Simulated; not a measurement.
# ZrNH (triplet): PBE, r2SCAN, PBE0, B3LYP, r2SCANh, wB97M-V over vertical spin and charge gaps, def2-TZVPP

Aim: run ZrNH (triplet) with these functionals over vertical spin and charge gaps, and hold them against the top wave-function level at the same points.

Method: def2-TZVPP, all electrons in the functionals; program: unnamed code, Gaussian basis.

Plan: PBE, r2SCAN, PBE0, B3LYP, r2SCANh, wB97M-V, at charge 0, triplet; charge 0, singlet; charge 0, quintet; charge 1, doublet; charge 1, quartet (not every functional at every point).

11 further runs of the same task are left out: 6 for a known fault of the program, 1 that didn't finish, 4 set aside as unsound or not needed.

**1. The geometry**

The geometry is a PBE0/def2-TZVP stationary point (not a proven minimum). No spin-orbit coupling is included. Elements past krypton take def2 core potentials.

3 atoms, charge 0, spin multiplicity 3.

Atoms are counted from 1 here; the program's logs count them from 0.

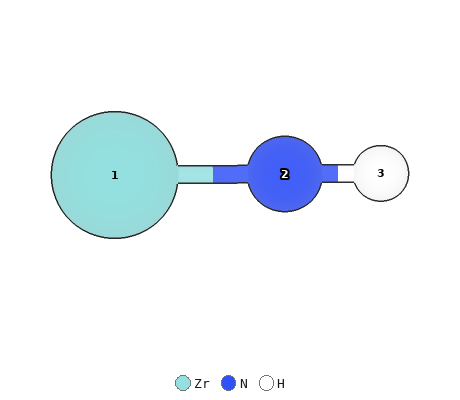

The geometry (zirconium light teal, nitrogen blue, hydrogen white); atoms are numbered from 1 in the order of the file.

No dispersion term is added; wB97M-V holds VV10 nonlocal correlation. B3LYP takes the VWN-RPA correlation.

The geometry shown and the zero of energy belong to the point charge 0, triplet. The yardstick, UCCSD(T), and other wave-function levels (R restricted, U unrestricted, valence and pair active spaces) come from earlier runs.

**2. PBE, charge 0, triplet**

File in.yaml:

```yaml
crystal:
  periodic: [false, false, false]
  atoms:
    - {symbol: Zr, position_ang: [0.000000, 0.000000, 1.530732]}
    - {symbol: N, position_ang: [0.000000, 0.000000, -0.259859]}
    - {symbol: H, position_ang: [0.000000, 0.000000, -1.270873]}
basis:
  gaussian: {orbitals: def2-TZVPP}
magnetization: {spin_polarized: true, initial_magnetization: 2}
hamiltonian: {xc: {name: PBE}}
output: {orbitals: {seedname: orbitals}}
```

Launch:

```console
> dft run in.yaml --threads 2 --pin off --events-out ev --progress --plain --max-ram 16896MiB --backend cuda --devices 0, --max-vram 18GiB
```

Log (excerpt; [...] marks lines left out):

```text
Functional definition: PBE
  name "PBE"
  cite "Perdew, Burke & Ernzerhof, Phys. Rev. Lett. 77, 3865 (1996) doi:10.1103/PhysRevLett.77.3865"
  parent pbe
[...]
526 factors; their error is unknown
[...]
mean field -2783.98636597 eV, -102.3096118958 hartree, gradient 7.9e-6 eV, S^2 2.010567; 8 other end points of the search recorded, 0 dependent functions left out
reference -2783.98640531 eV, -102.3096133415 hartree; 11, 9 occupied and 90, 92 virtual orbitals, 526 factors
Total energy: -2783.98640531 eV, -102.3096133415 hartree
```

It took 16 s on 1 × H100 (card shared with other runs) with 2 threads of AMD EPYC 7R13, shared host; peak host memory 0.81 GiB.

From the report: ⟨S²⟩ of the determinant 2.011 (pure triplet: 2.00).

**3. PBE, charge 0, singlet**

Changes to in.yaml since step 2:

```diff
@@ -8,3 +8,3 @@
   gaussian: {orbitals: def2-TZVPP}
-magnetization: {spin_polarized: true, initial_magnetization: 2}
+magnetization: {spin_polarized: true, initial_magnetization: 0}
 hamiltonian: {xc: {name: PBE}}
```

Launch:

```console
> dft run in.yaml --threads 1 --pin off --events-out ev --progress --plain --max-ram 2816MiB --backend cpu
```

Log (excerpt; [...] marks lines left out):

```text
Functional definition: PBE
  name "PBE"
  cite "Perdew, Burke & Ernzerhof, Phys. Rev. Lett. 77, 3865 (1996) doi:10.1103/PhysRevLett.77.3865"
  parent pbe
[...]
526 factors; their error is unknown
[...]
mean field -2784.17245634 eV, -102.3164505908 hartree, gradient 6.3e-5 eV, S^2 0.634089; 11 other end points of the search recorded, 0 dependent functions left out
reference -2784.17249183 eV, -102.3164518947 hartree; 10, 10 occupied and 91, 91 virtual orbitals, 526 factors
Total energy: -2784.17249183 eV, -102.3164518947 hartree
```

It took 20 s on 1 thread of AMD EPYC 7R13, shared host; peak memory 0.25 GiB.

From the report: ⟨S²⟩ of the determinant 0.634 (pure singlet: 0.00). The determinant is far from a pure spin state, so its energy mixes those of several spin states (harmless only where they are near-degenerate, as at dissociation).

From charge 0, triplet: -4.3 kcal/mol.

**4. PBE, charge 0, quintet**

Changes to in.yaml since step 3:

```diff
@@ -8,3 +8,3 @@
   gaussian: {orbitals: def2-TZVPP}
-magnetization: {spin_polarized: true, initial_magnetization: 0}
+magnetization: {spin_polarized: true, initial_magnetization: 4}
 hamiltonian: {xc: {name: PBE}}
```

Launch:

```console
> dft run in.yaml --threads 2 --pin off --events-out ev --progress --plain --max-ram 16896MiB --backend cuda --devices 0, --max-vram 18GiB
```

Log (excerpt; [...] marks lines left out):

```text
Functional definition: PBE
  name "PBE"
  cite "Perdew, Burke & Ernzerhof, Phys. Rev. Lett. 77, 3865 (1996) doi:10.1103/PhysRevLett.77.3865"
  parent pbe
[...]
526 factors; their error is unknown
[...]
mean field -2780.40366787 eV, -102.1779501688 hartree, gradient 4.0e-6 eV, S^2 6.003368; 16 other end points of the search recorded, 0 dependent functions left out
reference -2780.40371188 eV, -102.1779517863 hartree; 12, 8 occupied and 89, 93 virtual orbitals, 526 factors
Total energy: -2780.40371188 eV, -102.1779517863 hartree
```

Run time: 20 s. Hardware: 1 × H100 (card shared with other runs) with 2 threads of AMD EPYC 7R13, shared host; peak host memory 0.81 GiB.

From the report: ⟨S²⟩ of the determinant 6.003 (pure quintet: 6.00).

From charge 0, triplet: +82.6 kcal/mol.

**5. PBE, charge 1, doublet**

Changes to in.yaml since step 4:

```diff
@@ -8,3 +8,4 @@
   gaussian: {orbitals: def2-TZVPP}
-magnetization: {spin_polarized: true, initial_magnetization: 4}
+total_charge: 1
+magnetization: {spin_polarized: true, initial_magnetization: 1}
 hamiltonian: {xc: {name: PBE}}
```

Same command.

Log (excerpt; [...] marks lines left out):

```text
Functional definition: PBE
  name "PBE"
  cite "Perdew, Burke & Ernzerhof, Phys. Rev. Lett. 77, 3865 (1996) doi:10.1103/PhysRevLett.77.3865"
  parent pbe
[...]
526 factors; their error is unknown
[...]
mean field -2777.51810891 eV, -102.0719078331 hartree, gradient 8.4e-6 eV, S^2 0.755674; 8 other end points of the search recorded, 0 dependent functions left out
reference -2777.51815259 eV, -102.0719094382 hartree; 10, 9 occupied and 91, 92 virtual orbitals, 526 factors
Total energy: -2777.51815259 eV, -102.0719094382 hartree
```

Wall time 12 s (1 × H100 (card shared with other runs) with 2 threads of AMD EPYC 7R13, shared host); peak host memory 0.81 GiB.

From the report: ⟨S²⟩ of the determinant 0.756 (pure doublet: 0.75).

From charge 0, triplet: +149.2 kcal/mol.

**6. PBE, charge 1, quartet**

Changes to in.yaml since step 5:

```diff
@@ -9,3 +9,3 @@
 total_charge: 1
-magnetization: {spin_polarized: true, initial_magnetization: 1}
+magnetization: {spin_polarized: true, initial_magnetization: 3}
 hamiltonian: {xc: {name: PBE}}
```

Same command.

Log (excerpt; [...] marks lines left out):

```text
Functional definition: PBE
  name "PBE"
  cite "Perdew, Burke & Ernzerhof, Phys. Rev. Lett. 77, 3865 (1996) doi:10.1103/PhysRevLett.77.3865"
  parent pbe
[...]
526 factors; their error is unknown
[...]
mean field -2774.78940361 eV, -101.9716297627 hartree, gradient 7.9e-6 eV, S^2 3.752603; 12 other end points of the search recorded, 0 dependent functions left out
reference -2774.78944683 eV, -101.9716313513 hartree; 11, 8 occupied and 90, 93 virtual orbitals, 526 factors
Total energy: -2774.78944683 eV, -101.9716313513 hartree
```

It took 20 s on 1 × H100 (card shared with other runs) with 2 threads of AMD EPYC 7R13, shared host; peak host memory 0.81 GiB.

From the report: ⟨S²⟩ of the determinant 3.753 (pure quartet: 3.75).

From charge 0, triplet: +212.1 kcal/mol.

**7. r2SCAN, charge 0, triplet**

Changes to in.yaml since step 6:

```diff
@@ -8,5 +8,3 @@
   gaussian: {orbitals: def2-TZVPP}
-total_charge: 1
-magnetization: {spin_polarized: true, initial_magnetization: 3}
-hamiltonian: {xc: {name: PBE}}
-output: {orbitals: {seedname: orbitals}}
+magnetization: {spin_polarized: true, initial_magnetization: 2}
+hamiltonian: {xc: {name: r2SCAN}}
```

Launched as before.

Log (excerpt; [...] marks lines left out):

```text
Functional definition: r2SCAN
  name "r2SCAN"
  cite "Furness, Kaplan, Ning, Perdew & Sun, J. Phys. Chem. Lett. 11, 8208 (2020) doi:10.1021/acs.jpclett.0c02405"
  cite "Furness, Kaplan, Ning, Perdew & Sun, J. Phys. Chem. Lett. 11, 9248 (2020) doi:10.1021/acs.jpclett.0c03077"
  parent r2scan
[...]
526 factors; their error is unknown
[...]
mean field -2785.11335417 eV, -102.3510279482 hartree, gradient 1.6e-5 eV, S^2 2.017736; 6 other end points of the search recorded, 0 dependent functions left out
reference -2785.11337673 eV, -102.3510287771 hartree; 11, 9 occupied and 90, 92 virtual orbitals, 526 factors
Total energy: -2785.11337673 eV, -102.3510287771 hartree
```

It took 14 s on 1 × H100 (card shared with other runs) with 2 threads of AMD EPYC 7R13, shared host; peak host memory 0.85 GiB.

From the report: ⟨S²⟩ of the determinant 2.018 (pure triplet: 2.00).

**8. r2SCAN, charge 0, singlet**

Changes to in.yaml since step 7:

```diff
@@ -8,3 +8,4 @@
   gaussian: {orbitals: def2-TZVPP}
-magnetization: {spin_polarized: true, initial_magnetization: 2}
+magnetization: {spin_polarized: true, initial_magnetization: 0}
 hamiltonian: {xc: {name: r2SCAN}}
+output: {forces: true}
```

Launch:

```console
> dft run in.yaml --threads 1 --pin off --events-out ev --progress --plain --max-ram 2816MiB --backend cpu
```

Log:

```text
Functional definition: r2SCAN
  name "r2SCAN"
  cite "Furness, Kaplan, Ning, Perdew & Sun, J. Phys. Chem. Lett. 11, 8208 (2020) doi:10.1021/acs.jpclett.0c02405"
  cite "Furness, Kaplan, Ning, Perdew & Sun, J. Phys. Chem. Lett. 11, 9248 (2020) doi:10.1021/acs.jpclett.0c03077"
  parent r2scan
  parameter k0 = 0.174
  parameter k1 = 0.065
  parameter a1 = 4.9479
  exchange = r2scan_x(k0 = k0, k1 = k1, a1 = a1)
  correlation = r2scan_c
526 factors; their error is unknown
mean field evaluation 1: about -2767.7683 eV, gradient 6.3e1 eV
mean field evaluation 2: about -2554.3956 eV, gradient 1.6e2 eV
mean field evaluation 4: about -2767.7069 eV, gradient 5.7e1 eV
mean field evaluation 8: about -2784.7133 eV, gradient 1.3e-1 eV
mean field evaluation 16: about -2784.7136 eV, gradient 1.3e-3 eV
mean field evaluation 32: about -2785.1422 eV, gradient 1.3e-5 eV
mean field evaluation 64: about -2783.6043 eV, gradient 2.3e0 eV
mean field evaluation 96: about -2784.4593 eV, gradient 4.5e-1 eV
mean field evaluation 128: about -2784.3873 eV, gradient 8.8e-1 eV
mean field -2785.14218589 eV, -102.3520874943 hartree, gradient 1.4e-5 eV, S^2 0.807308; 9 other end points of the search recorded, 0 dependent functions left out
the calculation of the forces begins
reference -2785.14221120 eV, -102.3520884243 hartree; 10, 10 occupied and 91, 91 virtual orbitals, 526 factors
Total energy: -2785.14221120 eV, -102.3520884243 hartree
Atom 0 at     0.000000     0.000000     1.530732 Å, force    -0.000000     0.000000    -0.395888 eV/Å
Atom 1 at     0.000000     0.000000    -0.259859 Å, force     0.000000    -0.000000     0.440442 eV/Å
Atom 2 at     0.000000     0.000000    -1.270873 Å, force    -0.000000     0.000000    -0.044553 eV/Å
Dipole moment:    -0.000000    -0.000000     0.402532 e Å
```

Wall time 34 s (1 thread of AMD EPYC 7R13, shared host); peak memory 0.29 GiB.

From the report: ⟨S²⟩ of the determinant 0.807 (pure singlet: 0.00). The determinant is far from a pure spin state, so its energy mixes those of several spin states (harmless only where they are near-degenerate, as at dissociation).

From charge 0, triplet: -0.7 kcal/mol.

**9. r2SCAN, charge 0, quintet**

Changes to in.yaml since step 8:

```diff
@@ -8,3 +8,3 @@
   gaussian: {orbitals: def2-TZVPP}
-magnetization: {spin_polarized: true, initial_magnetization: 0}
+magnetization: {spin_polarized: true, initial_magnetization: 4}
 hamiltonian: {xc: {name: r2SCAN}}
```

Launch:

```console
> dft run in.yaml --threads 2 --pin off --events-out ev --progress --plain --max-ram 16896MiB --backend cuda --devices 0, --max-vram 18GiB
```

Log:

```text
Functional definition: r2SCAN
  name "r2SCAN"
  cite "Furness, Kaplan, Ning, Perdew & Sun, J. Phys. Chem. Lett. 11, 8208 (2020) doi:10.1021/acs.jpclett.0c02405"
  cite "Furness, Kaplan, Ning, Perdew & Sun, J. Phys. Chem. Lett. 11, 9248 (2020) doi:10.1021/acs.jpclett.0c03077"
  parent r2scan
  parameter k0 = 0.174
  parameter k1 = 0.065
  parameter a1 = 4.9479
  exchange = r2scan_x(k0 = k0, k1 = k1, a1 = a1)
  correlation = r2scan_c
526 factors; their error is unknown
mean field evaluation 1: about -2775.7656 eV, gradient 3.7e1 eV
mean field evaluation 2: about -2755.4948 eV, gradient 6.7e1 eV
mean field evaluation 4: about -2781.7148 eV, gradient 2.7e0 eV
mean field evaluation 8: about -2781.7435 eV, gradient 1.5e-1 eV
mean field evaluation 16: about -2781.7395 eV, gradient 2.7e-4 eV
mean field evaluation 32: about -2781.7516 eV, gradient 2.5e-5 eV
mean field evaluation 64: about -2780.8465 eV, gradient 6.9e0 eV
mean field evaluation 96: about -2781.4429 eV, gradient 5.2e-1 eV
mean field evaluation 128: about -2781.2633 eV, gradient 6.0e-1 eV
mean field evaluation 160: about -2780.4096 eV, gradient 8.0e0 eV
mean field evaluation 192: about -2781.2601 eV, gradient 9.9e-1 eV
mean field -2781.75162519 eV, -102.2274866869 hartree, gradient 8.8e-7 eV, S^2 6.006171; 25 other end points of the search recorded, 0 dependent functions left out
the calculation of the forces begins
reference -2781.75165051 eV, -102.2274876172 hartree; 12, 8 occupied and 89, 93 virtual orbitals, 526 factors
WARN: the results are in doubt because the forces break the atoms' symmetry
Total energy: -2781.75165051 eV, -102.2274876172 hartree
Atom 0 at     0.000000     0.000000     1.530732 Å, force     0.007218     0.000000     7.392377 eV/Å
Atom 1 at     0.000000     0.000000    -0.259859 Å, force    -0.020002    -0.000000    -7.150160 eV/Å
Atom 2 at     0.000000     0.000000    -1.270873 Å, force     0.012784    -0.000000    -0.242217 eV/Å
Dipole moment:    -0.013379    -0.000000     0.023133 e Å
In doubt: the forces break the atoms' symmetry
```

It took 23 s on 1 × H100 (card shared with other runs) with 2 threads of AMD EPYC 7R13, shared host; peak host memory 0.85 GiB.

From the report: ⟨S²⟩ of the determinant 6.006 (pure quintet: 6.00). Mind the lines of doubt at the end of the log.

From charge 0, triplet: +77.5 kcal/mol.

**10. r2SCAN, charge 1, doublet**

Changes to in.yaml since step 9:

```diff
@@ -8,4 +8,4 @@
   gaussian: {orbitals: def2-TZVPP}
-magnetization: {spin_polarized: true, initial_magnetization: 4}
+total_charge: 1
+magnetization: {spin_polarized: true, initial_magnetization: 1}
 hamiltonian: {xc: {name: r2SCAN}}
-output: {forces: true}
```

The command is unchanged.

Log (excerpt; [...] marks lines left out):

```text
Functional definition: r2SCAN
  name "r2SCAN"
  cite "Furness, Kaplan, Ning, Perdew & Sun, J. Phys. Chem. Lett. 11, 8208 (2020) doi:10.1021/acs.jpclett.0c02405"
  cite "Furness, Kaplan, Ning, Perdew & Sun, J. Phys. Chem. Lett. 11, 9248 (2020) doi:10.1021/acs.jpclett.0c03077"
  parent r2scan
[...]
526 factors; their error is unknown
[...]
mean field -2778.61419598 eV, -102.1121882901 hartree, gradient 8.6e-6 eV, S^2 0.761867; 6 other end points of the search recorded, 0 dependent functions left out
reference -2778.61421061 eV, -102.1121888276 hartree; 10, 9 occupied and 91, 92 virtual orbitals, 526 factors
Total energy: -2778.61421061 eV, -102.1121888276 hartree
```

It took 8.5 s on 1 × H100 (card shared with other runs) with 2 threads of AMD EPYC 7R13, shared host; peak host memory 0.84 GiB.

From the report: ⟨S²⟩ of the determinant 0.762 (pure doublet: 0.75).

From charge 0, triplet: +149.9 kcal/mol.

**11. r2SCAN, charge 1, quartet**

Changes to in.yaml since step 10:

```diff
@@ -9,3 +9,3 @@
 total_charge: 1
-magnetization: {spin_polarized: true, initial_magnetization: 1}
+magnetization: {spin_polarized: true, initial_magnetization: 3}
 hamiltonian: {xc: {name: r2SCAN}}
```

Same command.

Log (excerpt; [...] marks lines left out):

```text
Functional definition: r2SCAN
  name "r2SCAN"
  cite "Furness, Kaplan, Ning, Perdew & Sun, J. Phys. Chem. Lett. 11, 8208 (2020) doi:10.1021/acs.jpclett.0c02405"
  cite "Furness, Kaplan, Ning, Perdew & Sun, J. Phys. Chem. Lett. 11, 9248 (2020) doi:10.1021/acs.jpclett.0c03077"
  parent r2scan
[...]
526 factors; their error is unknown
[...]
mean field -2776.21776364 eV, -102.0241210259 hartree, gradient 5.8e-6 eV, S^2 3.755335; 11 other end points of the search recorded, 0 dependent functions left out
reference -2776.21777848 eV, -102.0241215710 hartree; 11, 8 occupied and 90, 93 virtual orbitals, 526 factors
Total energy: -2776.21777848 eV, -102.0241215710 hartree
```

It took 15 s on 1 × H100 (card shared with other runs) with 2 threads of AMD EPYC 7R13, shared host; peak host memory 0.85 GiB.

From the report: ⟨S²⟩ of the determinant 3.755 (pure quartet: 3.75).

From charge 0, triplet: +205.1 kcal/mol.

**12. PBE0, charge 0, triplet**

Changes to in.yaml since step 11:

```diff
@@ -8,4 +8,4 @@
   gaussian: {orbitals: def2-TZVPP}
-total_charge: 1
-magnetization: {spin_polarized: true, initial_magnetization: 3}
-hamiltonian: {xc: {name: r2SCAN}}
+magnetization: {spin_polarized: true, initial_magnetization: 2}
+hamiltonian: {xc: {name: PBE0}}
+output: {orbitals: {seedname: orbitals}}
```

The command is unchanged.

Log (excerpt; [...] marks lines left out):

```text
Functional definition: PBE0
  name "PBE0"
  cite "Adamo & Barone, J. Chem. Phys. 110, 6158 (1999) doi:10.1063/1.478522"
  cite "Perdew, Burke & Ernzerhof, Phys. Rev. Lett. 77, 3865 (1996) doi:10.1103/PhysRevLett.77.3865"
  parent pbe
[...]
604 factors; their error is unknown
[...]
mean field -2783.16448266 eV, -102.2794082412 hartree, gradient 1.6e-5 eV, S^2 2.013571; 4 other end points of the search recorded, 0 dependent functions left out
reference -2783.16451206 eV, -102.2794093215 hartree; 11, 9 occupied and 90, 92 virtual orbitals, 604 factors
Total energy: -2783.16451206 eV, -102.2794093215 hartree
```

Run time: 4.9 s. Hardware: 1 × H100 (card shared with other runs) with 2 threads of AMD EPYC 7R13, shared host; peak host memory 0.82 GiB.

From the report: ⟨S²⟩ of the determinant 2.014 (pure triplet: 2.00).

**13. PBE0, charge 0, singlet**

Changes to in.yaml since step 12:

```diff
@@ -8,4 +8,4 @@
   gaussian: {orbitals: def2-TZVPP}
-magnetization: {spin_polarized: true, initial_magnetization: 2}
+magnetization: {spin_polarized: true, initial_magnetization: 0}
 hamiltonian: {xc: {name: PBE0}}
-output: {orbitals: {seedname: orbitals}}
+output: {forces: true, orbitals: {seedname: orbitals}}
```

Launch:

```console
> dft run in.yaml --threads 1 --pin off --events-out ev --progress --plain --max-ram 2816MiB --backend cpu
```

Log (excerpt; [...] marks lines left out):

```text
Functional definition: PBE0
  name "PBE0"
  cite "Adamo & Barone, J. Chem. Phys. 110, 6158 (1999) doi:10.1063/1.478522"
  cite "Perdew, Burke & Ernzerhof, Phys. Rev. Lett. 77, 3865 (1996) doi:10.1103/PhysRevLett.77.3865"
  parent pbe
[...]
604 factors; their error is unknown
[...]
mean field -2783.23960758 eV, -102.2821690311 hartree, gradient 5.6e-5 eV, S^2 0.651921; 8 other end points of the search recorded, 0 dependent functions left out
[...]
reference -2783.23963424 eV, -102.2821700106 hartree; 10, 10 occupied and 91, 91 virtual orbitals, 604 factors
Total energy: -2783.23963424 eV, -102.2821700106 hartree
Atom 0 at     0.000000     0.000000     1.530732 Å, force    -0.000000     0.000000    -1.056062 eV/Å
Atom 1 at     0.000000     0.000000    -0.259859 Å, force     0.000000    -0.000000     1.025475 eV/Å
Atom 2 at     0.000000     0.000000    -1.270873 Å, force    -0.000000     0.000000     0.030587 eV/Å
Dipole moment:    -0.000000    -0.000000     0.365593 e Å
```

It took 8.5 s on 1 thread of AMD EPYC 7R13, shared host.

From the report: ⟨S²⟩ of the determinant 0.652 (pure singlet: 0.00). The determinant is far from a pure spin state, so its energy mixes those of several spin states (harmless only where they are near-degenerate, as at dissociation).

From charge 0, triplet: -1.7 kcal/mol.

**14. PBE0, charge 0, quintet**

Changes to in.yaml since step 13:

```diff
@@ -8,3 +8,3 @@
   gaussian: {orbitals: def2-TZVPP}
-magnetization: {spin_polarized: true, initial_magnetization: 0}
+magnetization: {spin_polarized: true, initial_magnetization: 4}
 hamiltonian: {xc: {name: PBE0}}
```

Launch:

```console
> dft run in.yaml --threads 2 --pin off --events-out ev --progress --plain --max-ram 16896MiB --backend cuda --devices 0, --max-vram 18GiB
```

Log (excerpt; [...] marks lines left out):

```text
Functional definition: PBE0
  name "PBE0"
  cite "Adamo & Barone, J. Chem. Phys. 110, 6158 (1999) doi:10.1063/1.478522"
  cite "Perdew, Burke & Ernzerhof, Phys. Rev. Lett. 77, 3865 (1996) doi:10.1103/PhysRevLett.77.3865"
  parent pbe
[...]
604 factors; their error is unknown
[...]
mean field -2779.87733574 eV, -102.1586078198 hartree, gradient 1.8e-6 eV, S^2 6.004121; 4 other end points of the search recorded, 0 dependent functions left out
[...]
reference -2779.87736865 eV, -102.1586090292 hartree; 12, 8 occupied and 89, 93 virtual orbitals, 604 factors
Total energy: -2779.87736865 eV, -102.1586090292 hartree
Atom 0 at     0.000000     0.000000     1.530732 Å, force    -0.000000     0.000000     7.047343 eV/Å
Atom 1 at     0.000000     0.000000    -0.259859 Å, force     0.000000    -0.000000    -6.867753 eV/Å
Atom 2 at     0.000000     0.000000    -1.270873 Å, force    -0.000000     0.000000    -0.179590 eV/Å
Dipole moment:    -0.000000     0.000000     0.039059 e Å
```

It took 3.1 s on 1 × H100 (card shared with other runs) with 2 threads of AMD EPYC 7R13, shared host; peak host memory 0.83 GiB.

From the report: ⟨S²⟩ of the determinant 6.004 (pure quintet: 6.00).

From charge 0, triplet: +75.8 kcal/mol.

[end of part 1 of 3]
